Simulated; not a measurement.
**InH3 (triplet): correlated methods under varied settings at scale of all distances = 0.883**

Aim: run InH3 (triplet) at one geometry under a spread of methods and options, and see what each costs and gives.

The runs use an electronic-structure code, Gaussian basis; the settings change from run to run.

12 further runs of the same task are left out: 4 for a known fault of the program, 6 that didn't finish, 2 set aside as unsound or not needed.

**1. What is computed**

The geometry derives from a PBE0/def2-TZVP stationary point (not a proven minimum). All distances are scaled together. No spin-orbit coupling is included. Elements past krypton take def2 core potentials.

4 atoms, charge 0, spin multiplicity 3.

Atoms are counted from 1 here; the program's logs count them from 0.

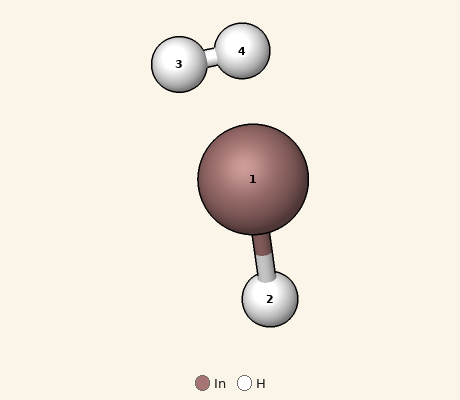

The geometry (indium brown, hydrogen white); atoms are numbered from 1 in the order of the file.

As a file:

```
In    0.00000    0.01504   -0.03396
H     0.00000   -1.52434   -0.24427
H     0.33955   -0.09452    2.05628
H    -0.33955   -0.09452    2.05628
```

**2. CCSD on ROHF/def2-SVP**

Contents of in.yaml:

```yaml
crystal:
  periodic: [false, false, false]
  atoms:
    - {symbol: In, position_ang: [0.000000, 0.015041, -0.033958]}
    - {symbol: H, position_ang: [0.000000, -1.524337, -0.244266]}
    - {symbol: H, position_ang: [0.339553, -0.094516, 2.056283]}
    - {symbol: H, position_ang: [-0.339553, -0.094516, 2.056283]}
basis:
  gaussian: {orbitals: def2-SVP}
magnetization: {spin_polarized: false, initial_magnetization: 2}
correlation: {method: ccsd, electrons: valence}
output: {forces: true}
```

On the command line:

```sh
dft run in.yaml --threads 1 --pin off --events-out ev --progress --plain --max-ram 2393MiB
```

Log:

```text
Functional definition: HF
  name "HF"
  cite "Fock, Z. Phys. 61, 126 (1930) doi:10.1007/BF01340294"
  parent pbe
  exchange = exact_x
  correlation = 0
492 factors; integrals over basis functions are off by at most 1.1e-3 eV
mean field evaluation 1: about -5191.6868 eV, gradient 8.9e0 eV
mean field evaluation 2: about -5191.6938 eV, gradient 8.9e0 eV
mean field evaluation 4: about -5192.5721 eV, gradient 1.1e0 eV
mean field evaluation 8: about -5192.5920 eV, gradient 3.0e-5 eV
mean field evaluation 16: about -5192.5624 eV, gradient 1.1e0 eV
mean field evaluation 32: about -5190.7312 eV, gradient 1.2e0 eV
mean field -5192.59200551 eV, -190.8242365373 hartree, gradient 8.7e-7 eV, S^2 2.000000; 1 other end points of the search recorded, 0 dependent functions left out
determinant -5192.59200551 eV, -190.8242365373 hartree, with singles and doubles -5195.64013233 eV, -190.9362531317 hartree
determinant -5190.75601552 eV, -190.7567651495 hartree, with singles and doubles -5193.81423986 eV, -190.8691528212 hartree
4 core orbitals not correlated: weight in the atoms' cores, before any rotation towards them, 1.000 or more for the frozen orbitals, at most 0.000 for the correlated occupied ones
reference -5192.59200551 eV, -190.8242365373 hartree; 9, 7 occupied and 28, 30 virtual orbitals, 492 factors
second order -2.43815631 eV of doubles, -0.03617056 eV of singles
cycle   1  -3.04819934 eV  change   -7.3e-5 eV  update   3.1e-4
cycle   2  -3.04826595 eV  change   -6.7e-5 eV  update   1.8e-4
cycle   3  -3.04826122 eV  change    4.7e-6 eV  update   5.4e-5
cycle   4  -3.04824729 eV  change    1.4e-5 eV  update   2.6e-5
cycle   5  -3.04826556 eV  change   -1.8e-5 eV  update   8.1e-6
cycle   6  -3.04827496 eV  change   -9.4e-6 eV  update   2.6e-6
cycle   7  -3.04827657 eV  change   -1.6e-6 eV  update   1.0e-6
cycle   8  -3.04827577 eV  change    8.0e-7 eV  update   2.9e-7
the calculation of the forces begins
Total energy: -5195.64028128 eV, -190.9362586056 hartree
Atom 0 at     0.000000     0.015041    -0.033958 Å, force    -0.000000     2.986802    -0.429875 eV/Å
Atom 1 at     0.000000    -1.524337    -0.244266 Å, force     0.000000    -2.962988    -0.433941 eV/Å
Atom 2 at     0.339553    -0.094516     2.056283 Å, force     4.403055    -0.011907     0.431908 eV/Å
Atom 3 at    -0.339553    -0.094516     2.056283 Å, force    -4.403055    -0.011907     0.431908 eV/Å
Dipole moment:     0.000000     0.059083     0.207374 e Å
```

Run time: 3 s. Hardware: 1 thread of Arm Neoverse V2, shared host.

From the report: correlation -3.0483 eV; T1 0.016; largest double amplitude 0.04.

**3. CCSD on UHF/def2-SVP**

in.yaml, as its differences from that of step 2:

```diff
@@ -9,4 +9,4 @@
   gaussian: {orbitals: def2-SVP}
-magnetization: {spin_polarized: false, initial_magnetization: 2}
-correlation: {method: ccsd, electrons: valence}
-output: {forces: true}
+magnetization: {spin_polarized: true, initial_magnetization: 2}
+correlation: {method: ccsd, electrons: outside_noble_gas, diis_vectors: 12}
+accuracy: high
```

The command is unchanged.

Log:

```text
Functional definition: HF
  name "HF"
  cite "Fock, Z. Phys. 61, 126 (1930) doi:10.1007/BF01340294"
  parent pbe
  exchange = exact_x
  correlation = 0
979 factors; integrals over basis functions are off by at most 3.0e-9 eV
mean field evaluation 1: about -5191.6802 eV, gradient 7.4e0 eV
mean field evaluation 2: about -5191.6915 eV, gradient 7.4e0 eV
mean field evaluation 4: about -5192.6135 eV, gradient 1.0e0 eV
mean field evaluation 8: about -5192.6492 eV, gradient 6.9e-3 eV
mean field evaluation 16: about -5191.6805 eV, gradient 7.4e0 eV
mean field evaluation 32: about -5190.8133 eV, gradient 1.8e-3 eV
mean field -5192.64920502 eV, -190.8263385803 hartree, gradient 1.3e-8 eV, S^2 2.005725; 1 other end points of the search recorded, 0 dependent functions left out
determinant -5192.64920502 eV, -190.8263385803 hartree, with singles and doubles -5194.80686889 eV, -190.9056312652 hartree
determinant -5190.81328052 eV, -190.7588695995 hartree, with singles and doubles -5192.99127531 eV, -190.8389094316 hartree
9 core orbitals not correlated: weight in the atoms' cores, before any rotation towards them, 0.989 or more for the frozen orbitals, at most 0.007 for the correlated occupied ones
reference -5192.64920502 eV, -190.8263385803 hartree; 4, 2 occupied and 28, 30 virtual orbitals, 979 factors
second order -1.63473794 eV of doubles, -0.00000000 eV of singles
cycle   1  -2.13956074 eV  change   -1.1e-1 eV  update   1.6e-2
cycle   2  -2.14438735 eV  change   -4.8e-3 eV  update   5.9e-3
cycle   3  -2.14814794 eV  change   -3.8e-3 eV  update   2.1e-3
cycle   4  -2.14865422 eV  change   -5.1e-4 eV  update   7.0e-4
cycle   5  -2.14868914 eV  change   -3.5e-5 eV  update   2.2e-4
cycle   6  -2.14872883 eV  change   -4.0e-5 eV  update   8.1e-5
cycle   7  -2.14874414 eV  change   -1.5e-5 eV  update   2.9e-5
cycle   8  -2.14874742 eV  change   -3.3e-6 eV  update   1.1e-5
cycle   9  -2.14874924 eV  change   -1.8e-6 eV  update   3.2e-6
cycle  10  -2.14874991 eV  change   -6.6e-7 eV  update   7.5e-7
cycle  11  -2.14874999 eV  change   -8.5e-8 eV  update   2.2e-7
cycle  12  -2.14874999 eV  change  -1.5e-10 eV  update   8.1e-8
cycle  13  -2.14874999 eV  change    5.1e-9 eV  update   3.4e-8
cycle  14  -2.14874999 eV  change   -6.0e-9 eV  update   1.6e-8
cycle  15  -2.14874989 eV  change    1.1e-7 eV  update   4.9e-8
cycle  16  -2.14874986 eV  change    2.3e-8 eV  update   1.6e-8
cycle  17  -2.14874986 eV  change    2.2e-9 eV  update   3.9e-9
cycle  18  -2.14874986 eV  change  -7.2e-10 eV  update   1.1e-9
cycle  19  -2.14874986 eV  change  -1.7e-10 eV  update  3.2e-10
Total energy: -5194.79795488 eV, -190.9053036813 hartree
```

Wall time 1.3 s (1 thread of Arm Neoverse V2, shared host).

From the report: ⟨S²⟩ of the determinant 2.006 (pure triplet: 2.00); correlation -2.1487 eV; T1 0.015; largest double amplitude 0.04.

**4. MP2 on UHF/def2-mTZVP**

in.yaml, as its differences from that of step 3:

```diff
@@ -8,5 +8,4 @@
 basis:
-  gaussian: {orbitals: def2-SVP}
+  gaussian: {orbitals: def2-mTZVP, fitting: {mean_field: def2-universal-jkfit}}
 magnetization: {spin_polarized: true, initial_magnetization: 2}
-correlation: {method: ccsd, electrons: outside_noble_gas, diis_vectors: 12}
-accuracy: high
+correlation: {method: mp2, electrons: valence}
```

Same command.

Log:

```text
Functional definition: HF
  name "HF"
  cite "Fock, Z. Phys. 61, 126 (1930) doi:10.1007/BF01340294"
  parent pbe
  exchange = exact_x
  correlation = 0
272 factors; integrals over basis functions are off by at most 4.7e-1 eV
mean field evaluation 1: about -5191.6281 eV, gradient 7.5e0 eV
mean field evaluation 2: about -5192.4452 eV, gradient 3.0e0 eV
mean field evaluation 4: about -5192.6553 eV, gradient 6.0e-1 eV
mean field evaluation 8: about -5192.6726 eV, gradient 2.5e-6 eV
mean field -5192.67264776 eV, -190.8272000853 hartree, gradient 2.5e-6 eV, S^2 2.006229; 0 other end points of the search recorded, 0 dependent functions left out
4 core orbitals not correlated: weight in the atoms' cores, before any rotation towards them, 1.000 or more for the frozen orbitals, at most 0.000 for the correlated occupied ones
reference -5192.67264776 eV, -190.8272000853 hartree; 9, 7 occupied and 32, 34 virtual orbitals, 272 factors
second order -2.90632040 eV of doubles, -0.00000000 eV of singles
Total energy: -5195.57896816 eV, -190.9340053900 hartree
```

Wall time 0.18 s (1 thread of Arm Neoverse V2, shared host).

From the report: ⟨S²⟩ of the determinant 2.006 (pure triplet: 2.00).

**5. MP2 on UHF/def2-mTZVP**

in.yaml, as its differences from that of step 4:

```diff
@@ -8,4 +8,5 @@
 basis:
-  gaussian: {orbitals: def2-mTZVP, fitting: {mean_field: def2-universal-jkfit}}
+  gaussian: {orbitals: def2-mTZVP}
 magnetization: {spin_polarized: true, initial_magnetization: 2}
-correlation: {method: mp2, electrons: valence}
+correlation: {method: mp2, electrons: outside_noble_gas}
+output: {forces: true}
```

The command is unchanged.

Log:

```text
Functional definition: HF
  name "HF"
  cite "Fock, Z. Phys. 61, 126 (1930) doi:10.1007/BF01340294"
  parent pbe
  exchange = exact_x
  correlation = 0
546 factors; integrals over basis functions are off by at most 2.2e-3 eV
mean field evaluation 1: about -5191.5783 eV, gradient 7.5e0 eV
mean field evaluation 2: about -5191.6258 eV, gradient 7.5e0 eV
mean field evaluation 4: about -5192.6245 eV, gradient 1.3e0 eV
mean field evaluation 8: about -5192.6726 eV, gradient 1.2e-1 eV
mean field evaluation 16: about -5192.6732 eV, gradient 2.0e-6 eV
mean field -5192.67320120 eV, -190.8272204238 hartree, gradient 2.0e-6 eV, S^2 2.006230; 0 other end points of the search recorded, 0 dependent functions left out
9 core orbitals not correlated: weight in the atoms' cores, before any rotation towards them, 0.989 or more for the frozen orbitals, at most 0.007 for the correlated occupied ones
reference -5192.67320120 eV, -190.8272204238 hartree; 4, 2 occupied and 32, 34 virtual orbitals, 546 factors
second order -1.27055725 eV of doubles, -0.00000000 eV of singles
the calculation of the forces begins
Total energy: -5193.94375845 eV, -190.8739125414 hartree
Atom 0 at     0.000000     0.015041    -0.033958 Å, force    -0.000000     3.379266    -0.526623 eV/Å
Atom 1 at     0.000000    -1.524337    -0.244266 Å, force     0.000000    -3.347319    -0.485995 eV/Å
Atom 2 at     0.339553    -0.094516     2.056283 Å, force     3.338420    -0.015973     0.506309 eV/Å
Atom 3 at    -0.339553    -0.094516     2.056283 Å, force    -3.338420    -0.015973     0.506309 eV/Å
Dipole moment:    -0.000000     0.056592     0.168159 e Å
```

Run time: 0.78 s. Hardware: 1 thread of Arm Neoverse V2, shared host.

From the report: ⟨S²⟩ of the determinant 2.006 (pure triplet: 2.00).

**6. CISDT/def2-SVP**

in.yaml, as its differences from that of step 5:

```diff
@@ -8,5 +8,4 @@
 basis:
-  gaussian: {orbitals: def2-mTZVP}
-magnetization: {spin_polarized: true, initial_magnetization: 2}
-correlation: {method: mp2, electrons: outside_noble_gas}
-output: {forces: true}
+  gaussian: {orbitals: def2-SVP}
+magnetization: {spin_polarized: false, initial_magnetization: 2}
+correlation: {active_space: {ras: {orbitals: [2, 2, 28], electrons: 6, max_holes: 3, max_particles: 3}, fixed_orbitals: true}}
```

Launched as before.

Log:

```text
Functional definition: HF
  name "HF"
  cite "Fock, Z. Phys. 61, 126 (1930) doi:10.1007/BF01340294"
  parent pbe
  exchange = exact_x
  correlation = 0
492 factors; integrals over basis functions are off by at most 1.1e-3 eV
mean field evaluation 1: about -5191.6868 eV, gradient 8.9e0 eV
mean field evaluation 2: about -5191.6938 eV, gradient 8.9e0 eV
mean field evaluation 4: about -5192.5721 eV, gradient 1.1e0 eV
mean field evaluation 8: about -5192.5920 eV, gradient 3.0e-5 eV
mean field -5192.59200551 eV, -190.8242365373 hartree, gradient 8.7e-7 eV, S^2 2.000000; 0 other end points of the search recorded, 0 dependent functions left out
reference -5192.59200551 eV, -190.8242365373 hartree; 13, 11 occupied and 28, 30 virtual orbitals, 492 factors
state -5194.73002146 eV, -190.9028071742 hartree
Total energy: -5194.73002146 eV, -190.9028071742 hartree
```

Run time: 1.6 s. Hardware: 1 thread of Arm Neoverse V2, shared host.

From the report: 266,454 determinants.

**7. CCSDT/def2-SVP**

Contents of in.yaml:

```yaml
crystal:
  periodic: [false, false, false]
  atoms:
    - {symbol: In, position_ang: [0.000000, 0.015041, -0.033958]}
    - {symbol: H, position_ang: [0.000000, -1.524337, -0.244266]}
    - {symbol: H, position_ang: [0.339553, -0.094516, 2.056283]}
    - {symbol: H, position_ang: [-0.339553, -0.094516, 2.056283]}
basis:
  gaussian: {orbitals: def2-SVP, fitting: {mean_field: def2-universal-jkfit}, point_charges: [{charge: 1.00, position_ang: [4.039, -0.206, -0.043]}]}
magnetization: {spin_polarized: true, initial_magnetization: 2}
hamiltonian: {xc: {name: B3LYP}}
correlation: {method: ccsdt, electrons: outside_noble_gas}
```

Launched as before.

Log:

```text
Functional definition: B3LYP
  name "B3LYP"
  cite "Stephens, Devlin, Chabalowski & Frisch, J. Phys. Chem. 98, 11623 (1994) doi:10.1021/j100096a001"
  cite "Becke, Phys. Rev. A 38, 3098 (1988) doi:10.1103/PhysRevA.38.3098"
  cite "Lee, Yang & Parr, Phys. Rev. B 37, 785 (1988) doi:10.1103/PhysRevB.37.785"
  cite "Vosko, Wilk & Nusair, Can. J. Phys. 58, 1200 (1980) doi:10.1139/p80-159"
  parameter a0 = 0.2
  parameter ax = 0.72
  parameter ac = 0.81
  exchange = (1 - a0 - ax)*slater_x + ax*b88_x + a0*exact_x
  correlation = (1 - ac)*vwn_rpa_c + ac*lyp_c
272 factors; integrals over basis functions are off by at most 3.0e-1 eV
mean field evaluation 1: about -5220.6171 eV, gradient 7.9e0 eV
mean field evaluation 2: about -5220.6171 eV, gradient 7.9e0 eV
mean field evaluation 4: about -5221.1405 eV, gradient 7.3e-1 eV
mean field evaluation 8: about -5221.1447 eV, gradient 8.5e-3 eV
mean field evaluation 16: about -5221.1447 eV, gradient 2.6e-6 eV
mean field -5221.14467460 eV, -191.8735277725 hartree, gradient 2.6e-6 eV, S^2 2.003028; 0 other end points of the search recorded, 0 dependent functions left out
9 core orbitals not correlated: weight in the atoms' cores, before any rotation towards them, 0.986 or more for the frozen orbitals, at most 0.010 for the correlated occupied ones
reference -5192.71012953 eV, -190.8285775148 hartree; 4, 2 occupied and 28, 30 virtual orbitals, 272 factors
second order -1.72700222 eV of doubles, -0.16072216 eV of singles
cycle   1  -2.25768858 eV  change   -3.7e-1 eV  update   5.1e-2
cycle   2  -2.43573859 eV  change   -1.8e-1 eV  update   2.1e-2
cycle   3  -2.43904667 eV  change   -3.3e-3 eV  update   5.8e-3
cycle   4  -2.44163998 eV  change   -2.6e-3 eV  update   2.4e-3
cycle   5  -2.44082736 eV  change    8.1e-4 eV  update   7.0e-4
cycle   6  -2.44051932 eV  change    3.1e-4 eV  update   2.9e-4
cycle   7  -2.44062607 eV  change   -1.1e-4 eV  update   1.3e-4
cycle   8  -2.44062406 eV  change    2.0e-6 eV  update   3.9e-5
cycle   9  -2.44060162 eV  change    2.2e-5 eV  update   1.4e-5
cycle  10  -2.44060214 eV  change   -5.3e-7 eV  update   6.3e-6
cycle  11  -2.44060467 eV  change   -2.5e-6 eV  update   3.2e-6
cycle  12  -2.44060484 eV  change   -1.7e-7 eV  update   1.4e-6
cycle  13  -2.44060404 eV  change    8.0e-7 eV  update   5.7e-7
cycle  14  -2.44060377 eV  change    2.6e-7 eV  update   2.0e-7
Total energy: -5195.15073330 eV, -190.9182680492 hartree
```

Wall time 2.4 s (1 thread of Arm Neoverse V2, shared host).

From the report: ⟨S²⟩ of the determinant 2.003 (pure triplet: 2.00); correlation -2.4406 eV; T1 0.037; largest double amplitude 0.04. The orbitals are Kohn-Sham ones, so correlation energy and T1 don't compare with those on Hartree-Fock orbitals.

**8. The runs in one table**

Where basis and cores are those of an earlier FCI/def2-SVP run (-5194.8043 eV), and the state is the same kind, the miss against it is given.

```
                                                    level         correlated  functions  energy (eV)  from FCI (meV)    time
                                    CCSD on ROHF/def2-SVP            valence         41   -5195.6403                     3 s
                                     CCSD on UHF/def2-SVP  outside noble gas         41   -5194.7980             6.3   1.3 s
                                    MP2 on UHF/def2-mTZVP            valence         45   -5195.5790                  0.18 s
                                    MP2 on UHF/def2-mTZVP  outside noble gas         45   -5193.9438                  0.78 s
                                           CISDT/def2-SVP  outside noble gas         41   -5194.7300            74.3   1.6 s
CCSDT/def2-SVP (beside a point charge, on B3LYP orbitals)  outside noble gas         41   -5195.1507                   2.4 s
```

**9. Outcome**

| quantity | value |
| --- | --- |
| runs | 6 |
| quickest | MP2 on UHF/def2-mTZVP, 0.18 s |
| slowest | CCSD on ROHF/def2-SVP, 3 s |

In words: Total energies in different bases, with other cores or another treatment of relativity can't be set against each other. CCSD on ROHF/def2-SVP took 17 times as long as MP2 on UHF/def2-mTZVP; the jobs differ in more than the method. Among the correlated runs with a miss given, it spans +6 to +74 meV.
